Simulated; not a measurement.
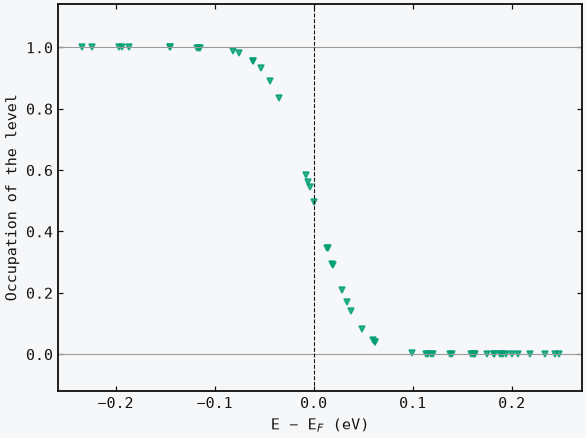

Occupations of the one-electron levels of the k mesh against their energy, from a run on P, space group R-3m, 2 atoms in the cell, with the program.

Name the smearing function and its width.

Answer. Gaussian smearing with a width of 0.05 eV. The occupations stay between 0 and 1 and die off fast, as an error function; the slope at the Fermi level is 1/(√π × width).

Run time: the run behind this (2 atoms in its input) took 6.9 s on one thread of Arm Neoverse V2. The host was shared with other jobs. The program was a development build.
